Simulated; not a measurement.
# The band structure of RbNO₃

RbNO₃, trigonal, space group R32 (No. 155); a = 6.160 Å and c = 9.259 Å. These bands were computed with r²SCAN (a plane-wave cutoff of 500 eV and 6 × 6 × 6 k-points). Dots are the computed points. Zero is the top of the valence band.

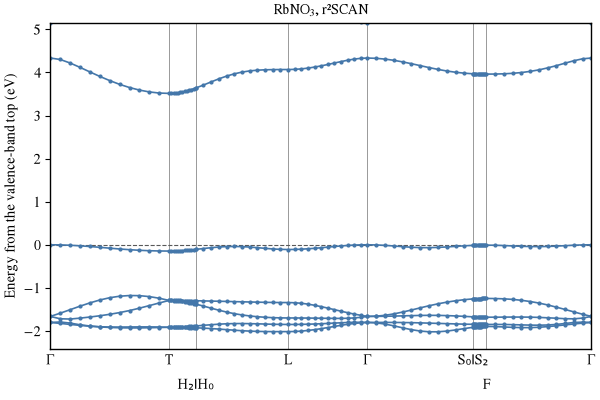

On the lines shown, the highest filled state is at Γ, the lowest empty one at T. The gap between them is 3.51 eV and indirect; the smallest vertical gap is 3.66 eV, at T. Another maximum, at F, lies only 9 meV lower. The uppermost valence band stands alone and spans 0.1 eV. A gap of 1.0 eV parts them from the next set. The run says nothing on whether this crystal structure is the stable one.

The run (SCF, bands and DOS, r2SCAN, RbNO3, 5 atoms, k-mesh 6×6×6, cutoff 500 eV, dense mesh 10×10×10) took 46 s on 2 threads of Arm Neoverse V2, shared host.
